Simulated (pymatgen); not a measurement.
# RbBr: X-ray and neutron lines compared

RbBr in the cubic space group Pm3̄m; a = 4.126 Å (computed by DFT). Both patterns were computed from this one structure by kinematic theory, for Mo Kα radiation (0.7107 Å) and neutrons of 1.909 Å (nuclear scattering alone). The axis d doesn’t depend on the wavelength, so lines of the same planes stand at the same place.

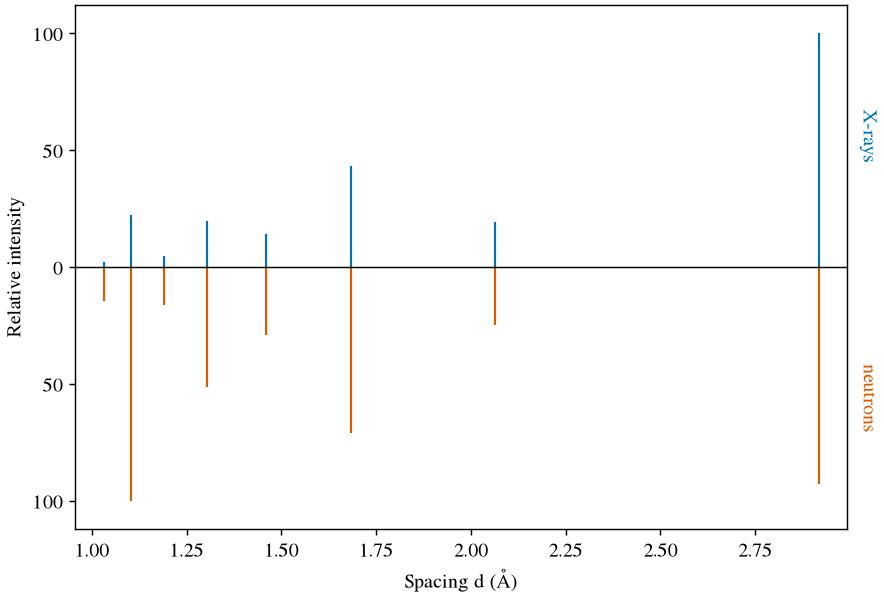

In the range that both cover, (110) (d = 2.918 Å) is the strongest line with X-rays and (321) (d = 1.103 Å) with neutrons. (321) goes from 23 % with X-rays to 100 % with neutrons. X-rays scatter from electrons, so Rb with 37 of them outweighs Br with 35, and the atoms' scattering falls off towards small d. Neutrons scatter from nuclei, without such a fall-off, and with scattering lengths that have nothing to do with the number of electrons: 7.1 fm for Rb and 6.8 fm for Br. Both patterns are scaled to their strongest line in the range shown; lines under about 2 % are missing. RbBr normally takes another structure (Fm3̄m).

Wall times of the underlying runs (pymatgen, RbBr), all on 1 thread of Arm Neoverse V2, shared host:

| run | wall time |
| --- | --- |
| X-ray powder pattern | 1.4 s |
| neutron powder pattern | 1.3 s |
